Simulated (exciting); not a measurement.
# Core excitons at the O K edge of SiO2, part 2 of 2

Aim: the O K absorption edge of SiO2 with the electron–hole interaction treated explicitly, and what each term of the kernel does.

exciting sodium; X-ray absorption, core-level Bethe-Salpeter equation, exchange and statically screened direct term, Tamm-Dancoff, all-electron LAPW+lo LDA.

So far. Step 3 (A richer basis for the empty states): Against the first ground state the total energy moves by -7 meV an atom and the gap by 0.00 eV.

## (4) Screening, kernels and BSE for O atom 5

The absorber has nearest neighbours 1 Si at 1.74 Å, 1 Si at 1.78 Å and 1 Si at 1.85 Å (site symmetry 1).

Contents of input.xml:

```
<input>
  <title>SiO2</title>
  <structure speciespath="." autormt="false" epslat="1.0e-5">
    <crystal>
      <basevect>7.7422079312 0.0000000000 0.0000000000</basevect>
      <basevect>0.0000000000 9.5359359683 0.0000000000</basevect>
      <basevect>0.0000000000 0.0000000000 8.4935630382</basevect>
    </crystal>
    <species speciesfile="Si.xml" rmt="1.851">
      <atom coord="0.5000000000 0.6522000000 0.2500000000"/>
      <atom coord="0.0000000000 0.8478000000 0.7500000000"/>
      <atom coord="0.5000000000 0.3478000000 0.7500000000"/>
      <atom coord="0.0000000000 0.1522000000 0.2500000000"/>
    </species>
    <species speciesfile="O.xml" rmt="1.342">
      <atom coord="0.7336000000 0.3755000000 0.4186000000"/>
      <atom coord="0.7664000000 0.1245000000 0.9186000000"/>
      <atom coord="0.2336000000 0.1245000000 0.5814000000"/>
      <atom coord="0.2664000000 0.3755000000 0.0814000000"/>
      <atom coord="0.2664000000 0.6245000000 0.5814000000"/>
      <atom coord="0.2336000000 0.8755000000 0.0814000000"/>
      <atom coord="0.7664000000 0.8755000000 0.4186000000"/>
      <atom coord="0.7336000000 0.6245000000 0.9186000000"/>
    </species>
  </structure>
  <groundstate do="skip" xctype="LDA_PW" ngridk="4 3 4" rgkmax="6.5" gmaxvr="14" nempty="8" swidth="0.001" maxscl="100" epsengy="1e-5"/>
  <xs xstype="BSE" ngridk="4 3 3" ngridq="4 3 3" vkloff="0.097 0.273 0.493" rgkmax="6.5" nempty="36" gqmax="3" lmaxapwwf="5" lmaxemat="2" broad="0.01654" tevout="true">
    <energywindow intv="18.160 19.777" points="439"/>
    <screening screentype="full" nempty="61"/>
    <BSE xas="true" xasspecies="2" xasatom="1" xasedge="K" bsetype="singlet" nstlxas="1 32"/>
    <qpointset>
      <qpoint>0 0 0</qpoint>
    </qpointset>
    <plan>
      <doonly task="xsgeneigvec"/>
      <doonly task="writepmatxs"/>
      <doonly task="scrgeneigvec"/>
      <doonly task="scrwritepmat"/>
      <doonly task="screen"/>
      <doonly task="scrcoulint"/>
      <doonly task="exccoulint"/>
    </plan>
  </xs>
</input>
```

Contents of input.xml for the last start (plan only):

```
  <plan>
    <doonly task="bse"/>
  </plan>
```

Launch:

```bash
OMP_NUM_THREADS=1 mpirun -n 2 exciting
OMP_NUM_THREADS=2 exciting
```

Numbers of over 12 decimals in the logs are rounded to 6 here.

Output:

```text
| EXCITING SODIUM started for task xsgeneigvec ( 301)                          =
One-shot GS runs for BSE calculations
One-shot GS runs for k+qmt/2 grids
Info(xsgeneigvec): Generating eigenvectors for Q-point      1
Info(xsgeneigvec): Generation of eigenvectors finished
| EXCITING SODIUM started for task writepmatxs ( 320)                          =
Info(writepmatxs): Momentum matrix elements finished
| EXCITING SODIUM started for task scrgeneigvec ( 401)                         =
One-shot GS runs for BSE calculations
One-shot GS runs for k+qmt/2 grids
Info(xsgeneigvec): Generating eigenvectors for Q-point      1
Using screening GS parameters.
Info(xsgeneigvec): Generation of eigenvectors finished
| EXCITING SODIUM started for task scrwritepmat ( 420)                         =
Info(writepmatxs): Momentum matrix elements finished
Info(scrwritepmat): Momentum matrix elements for screening finished
| EXCITING SODIUM started for task screen ( 430)                               =
Info(screenlauncher): Calculating screening for unshifted q-grid.
Info(screenlauncher): Number of q points:      12
Info(screenlauncher): lowest (partially)  unoccupied state:     33
Info(screenlauncher): highest (partially) occupied state  :     32
Info(screenlauncher): number of occupied states considered:   32
Info(screenlauncher): number of unoccupied states considered:   62
Info(screenlauncher): Starting loop over q-points
Info(screenlauncher): Screening for unshifted q-grid finished
Info(screenlauncher): Screening finished
| EXCITING SODIUM started for task scrcoulint ( 440)                           =
Info(scrcoulintlauncher): Setting up screened Coulomb interaction matrix W.
Info(scrcoulintlauncher): Using momentum transfer vectors from list :   1 to  1
Info(scrcoulintlauncher): Calculating screened Coulomb interaction matrix W
Info(scrcoulintlauncher): Momentum transfer list index: iqmt=  1
Info(scrcoulintlauncher): Momentum transfer: vqmtl=   0.000   0.000   0.000
Info(scrcoulintlauncher): Calculating RR block of W
Info(scrcoulint): Inspecting occupations...
Info(setranges_modxs): Number of non-reduced k-points:       36
Info(setranges_modxs): Number of states considered:       69
Info(setranges_modxs): Number of (partially) occupied states:        2
Info(setranges_modxs): Highest (partially) occupied states:       32
Info(setranges_modxs): Number of (partially) unoccupied states:       37
Info(setranges_modxs): Lowest (partially) unoccupied states:       33
Info(scrcoulint): Selecting transitions...
Info(select_transitions): Inspecting transitions in the  band interval:
  lowest occupied state:   1
  highest occupied state:   2
  lowest unoccupied state:  33
  highest unoccupied state:  64
  Opening gap with a scissor of:      0.000/H      0.000/eV
Info(select_transitions): Number of participating transitions:    2304
Info(scrcoulint): Size of file SCCLI will be about     0.040649 GB
Info(scrcoulint): Using q-grid
Info(scrcoulint): Number of reduced q-points:     12
Info(scrcoulint): Number of non-reduced q-points:     36
Info(scrcoulint): Calculating W(G1,G2,qr) fourier coefficients
Info(scrcoulint): Calculating W matrix elements
Info(scrcoulintlauncher): Screened coulomb interaction finished for iqmt=   1
| EXCITING SODIUM started for task exccoulint ( 441)                           =
Info(exccoulintlauncher): Setting up exchange interaction matrix V.
Info(exccoulintlauncher): Using momentum transfer vectors from list :   1 to  1
Info(exccoulintlauncher):Calculating exchange interaction matrix V
Info(exccoulintlauncher): Momentum transfer list index: iqmt=  1
Info(exccoulintlauncher): Momentum transfer: vqmtl=   0.000   0.000   0.000
Info(exccoulintlauncher): Calculating RR block of V
Info(exccoulint): Inspecting occupations...
Info(setranges_modxs): Number of non-reduced k-points:       36
Info(setranges_modxs): Number of states considered:       69
Info(setranges_modxs): Number of (partially) occupied states:        2
Info(setranges_modxs): Highest (partially) occupied states:       32
Info(setranges_modxs): Number of (partially) unoccupied states:       37
Info(setranges_modxs): Lowest (partially) unoccupied states:       33
Info(exccoulint): Selecting transitions...
Info(select_transitions): Inspecting transitions in the  band interval:
  lowest occupied state:   1
  highest occupied state:   2
  lowest unoccupied state:  33
  highest unoccupied state:  64
  Opening gap with a scissor of:      0.000/H      0.000/eV
Info(select_transitions): Number of participating transitions:    2304
Info(exccoulint): Size of file EXCLI will be about     0.040649 GB
Info(exccoulint): Generating plane wave matrix elements for momentum transfer iqmt=   1
  Timing (in seconds)	   :     629.648
Info(exccoulint): Generating V matrix elements
Info(exccoulint): Zeroing Coulomb potential at G+qmt index:  1
Info(exccoulintlauncher): Exchange interaction finished for iqmt=   1
| EXCITING SODIUM started for task bse ( 445)                                  =
Info(bselauncher): Init time:    0.577461
Info(bselauncher): Setting up and diagonalizing BSE Hamiltonian.
Info(bselauncher): Using momentum transfer vectors from list :   1 to  1
Info(bselauncher): Distributing qmt-points over   1 processes.
Info(bselauncher): BSE type: singlet
Info(bselauncher): Momentum transfer list index: iqmt=  1
Info(bselauncher): Momentum transfer: vqmtl=   0.000   0.000   0.000
Info(bse): Inspecting occupations...
Info(setranges_modxs): Number of non-reduced k-points:       36
Info(setranges_modxs): Number of states considered:       69
Info(setranges_modxs): Number of (partially) occupied states:        2
Info(setranges_modxs): Highest (partially) occupied states:       32
Info(setranges_modxs): Number of (partially) unoccupied states:       37
Info(setranges_modxs): Lowest (partially) unoccupied states:       33
Info(select_transitions): Inspecting transitions in the  band interval:
  lowest occupied state:   1
  highest occupied state:   2
  lowest unoccupied state:  33
  highest unoccupied state:  64
  Opening gap with a scissor of:      0.000/H      0.000/eV
Info(select_transitions): Number of participating transitions:    2304
Info(bse): Selecting transitions...
Info(bse):bsegap (eV):   506.697782
Info(bse): Assembling BSE matrix
  RR/RA blocks of global BSE-Hamiltonian:
  Size of the Hamiltonian:    2304
  Number of k-points:      36
  Distributing matrix to   1 processes
  Local matrix shape   2304 x  2304
Info(bse): max local RAM needed for BSE matrices ~     0.079102 GB
Info(setup_bse_block): Setting up RR part of hamiltonian
Info(setup_bse_block): Singlet spin state
Info(bse): Diagonalizing RR Hamiltonian (TDA)
Info(bse): Invoking Lapack routine ZHEEVR
      2304 eigen solutions found in the interval:
         i1=       1 i2=    2304
Info(bse): Writing excition energies and oscillator strengths to text file.
Info(makespectrum_dist): Making spectrum using formula for coupling with time reversed AR basis.
Info(makespectrum_dist): Using formalism for vanishing momentum transfer.
Info(writederived): Writing quantities derived from the macroscopic dielectric function.
Info(bselauncher): Spectrum finished for iqmt=  1
Info(bselauncher): All done for BSE type singlet
```

It took 34 min on 2 MPI ranks of Arm Neoverse V1, shared host.

Wall time by task: xsgeneigvec 99 s, writepmatxs 14 s, scrgeneigvec 100 s, scrwritepmat 15 s, screen 9.9 min, scrcoulint 9.6 min, exccoulint 11 min, bse 13 s.

The O K spectrum of O atom 5 (energy from the Kohn–Sham onset, core level to the lowest empty state found on the meshes used, 506.16 eV; the ground-state mesh sets it, and the shifted mesh has its lowest transition 0.54 eV above it; Im ε scaled to the maximum of the singlet run; cut below the end of the band set):

```csv
E (eV),isotropic,ε ∥ a,ε ∥ b,ε ∥ c
-4.0,0.03,0.02,0.03,0.03
-3.0,0.05,0.04,0.05,0.05
-2.0,0.09,0.07,0.09,0.11
-1.0,0.33,0.22,0.34,0.44
0.0,0.96,0.90,0.92,1.06
1.0,0.50,0.51,0.45,0.54
2.0,0.48,0.40,0.46,0.57
3.0,0.73,0.56,0.77,0.86
4.0,0.73,0.73,0.77,0.69
5.0,0.84,0.91,0.87,0.74
6.0,0.67,0.73,0.67,0.59
7.0,0.49,0.55,0.46,0.47
8.0,0.31,0.35,0.29,0.30
9.0,0.17,0.18,0.17,0.15
10.0,0.10,0.10,0.10,0.09
11.0,0.12,0.12,0.11,0.12
```

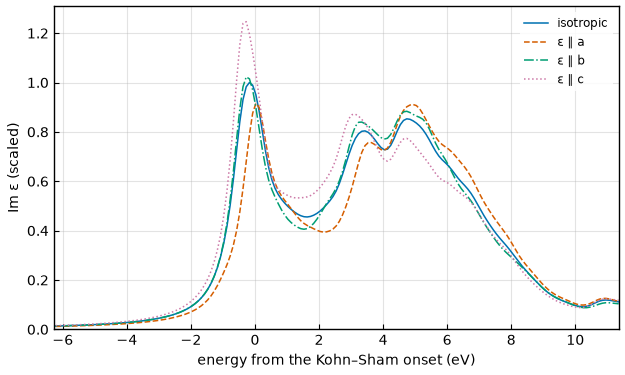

The O K edge of O atom 5.

Maxima (height): -0.2 eV (1.00), 3.4 eV (0.80) and 4.7 eV (0.85).

The Hamiltonian has 2304 rows. The lowest groups of eigenvalues and the brightest ones, on the scale above (the program counts from the shifted mesh's onset, 0.54 eV higher). Core spinors bring spin-forbidden partners, so dark means forbidden by spin or by symmetry, and the shifted mesh splits states that symmetry would keep together:

```csv
energy (eV),states within 10 meV,relative strength
-0.943,2,0.029
-0.427,1,dark
-0.384,1,1.00
-0.143,1,dark
-0.124,1,0.37
0.005,2,0.071
0.069,1,0.66
2.773,2,0.083
2.816,2,0.077
3.060,2,0.18
```

## (5) Independent particles

input.xml, as its differences from that of step 4:

```diff
@@ -29,3 +29,3 @@
     <screening screentype="full" nempty="61"/>
-    <BSE xas="true" xasspecies="2" xasatom="1" xasedge="K" bsetype="singlet" nstlxas="1 32"/>
+    <BSE xas="true" xasspecies="2" xasatom="1" xasedge="K" bsetype="IP" nstlxas="1 32"/>
     <qpointset>
@@ -34,9 +34,3 @@
     <plan>
-      <doonly task="xsgeneigvec"/>
-      <doonly task="writepmatxs"/>
-      <doonly task="scrgeneigvec"/>
-      <doonly task="scrwritepmat"/>
-      <doonly task="screen"/>
-      <doonly task="scrcoulint"/>
-      <doonly task="exccoulint"/>
+      <doonly task="bse"/>
     </plan>
```

Launch:

```bash
OMP_NUM_THREADS=2 exciting
```

Output:

```text
| EXCITING SODIUM started for task bse ( 445)                                  =
Info(bselauncher): Init time:    0.577449
Info(bselauncher): Setting up and diagonalizing BSE Hamiltonian.
Info(bselauncher): Using momentum transfer vectors from list :   1 to  1
Info(bselauncher): Distributing qmt-points over   1 processes.
Info(bselauncher): BSE type: IP
Info(bselauncher): Momentum transfer list index: iqmt=  1
Info(bselauncher): Momentum transfer: vqmtl=   0.000   0.000   0.000
Info(bse): Inspecting occupations...
Info(setranges_modxs): Number of non-reduced k-points:       36
[...]
highest unoccupied state:  64
  Opening gap with a scissor of:      0.000/H      0.000/eV
Info(select_transitions): Number of participating transitions:    2304
Info(bse): Selecting transitions...
Info(bse):bsegap (eV):   506.697782
Info(bse): IP requested, nothing much to do
Info(bse): Writing excition energies and oscillator strengths to text file.
Info(makespectrum_dist): Making spectrum using formula for coupling with time reversed AR basis.
Info(makespectrum_dist): Using formalism for vanishing momentum transfer.
Info(writederived): Writing quantities derived from the macroscopic dielectric function.
Info(bselauncher): Spectrum finished for iqmt=  1
Info(bselauncher): All done for BSE type IP
```

It took 1.5 s on 2 threads.

Maxima (height): 2.7 eV (0.31), 4.7 eV (0.35) and 9.6 eV (1.24). The spectrum differs from the singlet run by 100 % r.m.s. Moving the earlier curve by +4.6 eV leaves 42 %. The highest maximum lies at 9.6 eV (1.24), against -0.2 eV (1.00).

## (6) Exchange alone

input.xml, as its differences from that of step 5:

```diff
@@ -29,3 +29,3 @@
     <screening screentype="full" nempty="61"/>
-    <BSE xas="true" xasspecies="2" xasatom="1" xasedge="K" bsetype="IP" nstlxas="1 32"/>
+    <BSE xas="true" xasspecies="2" xasatom="1" xasedge="K" bsetype="RPA" nstlxas="1 32"/>
     <qpointset>
```

Launch:

```bash
OMP_NUM_THREADS=2 exciting
```

Output:

```text
| EXCITING SODIUM started for task bse ( 445)                                  =
Info(bselauncher): Init time:    0.577632
Info(bselauncher): Setting up and diagonalizing BSE Hamiltonian.
Info(bselauncher): Using momentum transfer vectors from list :   1 to  1
Info(bselauncher): Distributing qmt-points over   1 processes.
Info(bselauncher): BSE type: RPA
Info(bselauncher): Momentum transfer list index: iqmt=  1
Info(bselauncher): Momentum transfer: vqmtl=   0.000   0.000   0.000
Info(bse): Inspecting occupations...
Info(setranges_modxs): Number of non-reduced k-points:       36
[...]
Info(setup_bse_block): Setting up RR part of hamiltonian
Info(setup_bse_block): Using RPA approximation
Info(bse): Diagonalizing RR Hamiltonian (TDA)
Info(bse): Invoking Lapack routine ZHEEVR
      2304 eigen solutions found in the interval:
         i1=       1 i2=    2304
Info(bse): Writing excition energies and oscillator strengths to text file.
Info(makespectrum_dist): Making spectrum using formula for coupling with time reversed AR basis.
Info(makespectrum_dist): Using formalism for vanishing momentum transfer.
Info(writederived): Writing quantities derived from the macroscopic dielectric function.
Info(bselauncher): Spectrum finished for iqmt=  1
Info(bselauncher): All done for BSE type RPA
```

Run time: 14 s. Hardware: 2 threads.

Maxima (height): 2.8 eV (0.29), 4.7 eV (0.34) and 9.7 eV (1.28). Against the independent-particle run the r.m.s. difference is 5 %.

## (7) Local-field cutoff

Changed against the first singlet run: cutoff of the kernels (bohr⁻¹) from 3 to 2.

input.xml, as its differences from that of step 6:

```diff
@@ -26,6 +26,6 @@
   <groundstate do="skip" xctype="LDA_PW" ngridk="4 3 4" rgkmax="6.5" gmaxvr="14" nempty="8" swidth="0.001" maxscl="100" epsengy="1e-5"/>
-  <xs xstype="BSE" ngridk="4 3 3" ngridq="4 3 3" vkloff="0.097 0.273 0.493" rgkmax="6.5" nempty="36" gqmax="3" lmaxapwwf="5" lmaxemat="2" broad="0.01654" tevout="true">
+  <xs xstype="BSE" ngridk="4 3 3" ngridq="4 3 3" vkloff="0.097 0.273 0.493" rgkmax="6.5" nempty="36" gqmax="2" lmaxapwwf="5" lmaxemat="2" broad="0.01654" tevout="true">
     <energywindow intv="18.160 19.777" points="439"/>
     <screening screentype="full" nempty="61"/>
-    <BSE xas="true" xasspecies="2" xasatom="1" xasedge="K" bsetype="RPA" nstlxas="1 32"/>
+    <BSE xas="true" xasspecies="2" xasatom="1" xasedge="K" bsetype="singlet" nstlxas="1 32"/>
     <qpointset>
@@ -34,3 +34,6 @@
     <plan>
-      <doonly task="bse"/>
+      <doonly task="xsgeneigvec"/>
+      <doonly task="screen"/>
+      <doonly task="scrcoulint"/>
+      <doonly task="exccoulint"/>
     </plan>
```

Launch:

```bash
OMP_NUM_THREADS=1 mpirun -n 2 exciting
```

Output:

```text
| EXCITING SODIUM started for task xsgeneigvec ( 301)                          =
One-shot GS runs for BSE calculations
One-shot GS runs for k+qmt/2 grids
Info(xsgeneigvec): Generating eigenvectors for Q-point      1
Info(xsgeneigvec): Generation of eigenvectors finished
| EXCITING SODIUM started for task screen ( 430)                               =
Info(screenlauncher): Calculating screening for unshifted q-grid.
Info(screenlauncher): Number of q points:      12
Info(screenlauncher): lowest (partially)  unoccupied state:     33
Info(screenlauncher): highest (partially) occupied state  :     32
Info(screenlauncher): number of occupied states considered:   32
Info(screenlauncher): number of unoccupied states considered:   62
Info(screenlauncher): Starting loop over q-points
Info(screenlauncher): Screening for unshifted q-grid finished
Info(screenlauncher): Screening finished
| EXCITING SODIUM started for task scrcoulint ( 440)                           =
Info(scrcoulintlauncher): Setting up screened Coulomb interaction matrix W.
Info(scrcoulintlauncher): Using momentum transfer vectors from list :   1 to  1
Info(scrcoulintlauncher): Calculating screened Coulomb interaction matrix W
Info(scrcoulintlauncher): Momentum transfer list index: iqmt=  1
Info(scrcoulintlauncher): Momentum transfer: vqmtl=   0.000   0.000   0.000
Info(scrcoulintlauncher): Calculating RR block of W
Info(scrcoulint): Inspecting occupations...
Info(setranges_modxs): Number of non-reduced k-points:       36
Info(setranges_modxs): Number of states considered:       69
Info(setranges_modxs): Number of (partially) occupied states:        2
Info(setranges_modxs): Highest (partially) occupied states:       32
Info(setranges_modxs): Number of (partially) unoccupied states:       37
Info(setranges_modxs): Lowest (partially) unoccupied states:       33
Info(scrcoulint): Selecting transitions...
Info(select_transitions): Inspecting transitions in the  band interval:
  lowest occupied state:   1
  highest occupied state:   2
  lowest unoccupied state:  33
  highest unoccupied state:  64
  Opening gap with a scissor of:      0.000/H      0.000/eV
Info(select_transitions): Number of participating transitions:    2304
Info(scrcoulint): Size of file SCCLI will be about     0.040649 GB
Info(scrcoulint): Using q-grid
Info(scrcoulint): Number of reduced q-points:     12
Info(scrcoulint): Number of non-reduced q-points:     36
```

It took 11 min on 2 MPI ranks.

The run was cut off at its time limit.

## (8) From independent particles to the full kernel

```csv
level,curve passes 0.15 (eV),highest maximum (eV),its height
IP,1.4,9.6,1.24
RPA,1.4,9.7,1.28
singlet,-1.5,-0.2,1.00
```

```csv
E (eV),IP,RPA,singlet
-4.0,0.01,0.01,0.03
-3.0,0.01,0.01,0.05
-2.0,0.01,0.01,0.09
-1.0,0.02,0.02,0.33
0.0,0.04,0.03,0.96
1.0,0.10,0.09,0.50
2.0,0.27,0.25,0.48
3.0,0.30,0.29,0.73
4.0,0.26,0.25,0.73
5.0,0.34,0.32,0.84
6.0,0.44,0.42,0.67
7.0,0.62,0.59,0.49
8.0,0.83,0.79,0.31
9.0,1.08,1.06,0.17
10.0,1.12,1.20,0.10
11.0,0.42,0.46,0.12
```

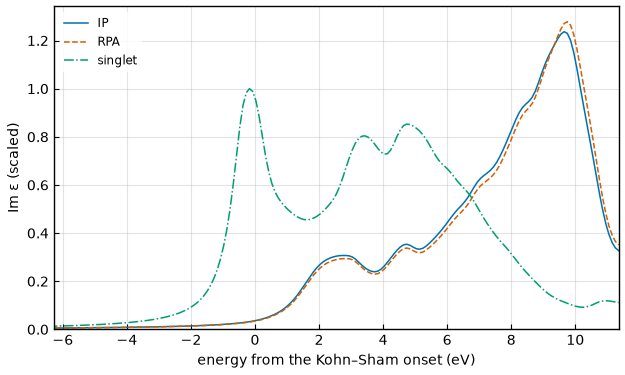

The spectrum at each level.

## (9) What came out

```
absorber and edge   : O K, atom 5
surroundings        : nearest neighbours 1 Si at 1.74 Å, 1 Si at 1.78 Å and 1 Si at 1.85 Å (site symmetry 1)
first bright state  : -0.38 eV from the Kohn–Sham onset, on this mesh
highest maximum     : -0.2 eV
cost of the BSE run : 34 min on 2 MPI ranks of Arm Neoverse V1, shared host; the last task ran on as many threads
```

In words: Is a core exciton bound? Undecided on this mesh: the first bright state (over 5 % of the brightest) lies at -0.38 eV from the Kohn–Sham onset and at -0.92 eV from the lowest bare transition of its own mesh; weaker or dark states reach down to -0.94 eV. Exchange alone changes the independent-particle spectrum by 5 % r.m.s. A mesh of 36 points doesn't converge binding energies, and fine structure above the first lines is partly noise of the mesh. Exchange and the short-range direct term aren't converged in the kernel cutoff. The zero comes from the unshifted 4×3×4 ground-state mesh; it is exact only where the band minimum lies on that mesh. The Kohn–Sham onset, 506 eV, is no photon energy: the scale needs a rigid shift. Bands and screening come from semilocal DFT, whose small gap overscreens. Vibrations and energy-dependent lifetimes are left out. The structure is a published determination, not relaxed.

[Banner, clock and machine lines of the logs are left out without a mark of their own.]

[Logs are printed without paths, hosts, clocks, repeated set-up lines and the standing remarks that a program may print on its own settings, such as how far it seeks lower states.]

[Hosts, paths, dates, database ids (printed as entryN), source tags and the programs' standing remarks are cut or masked in the printed files.]
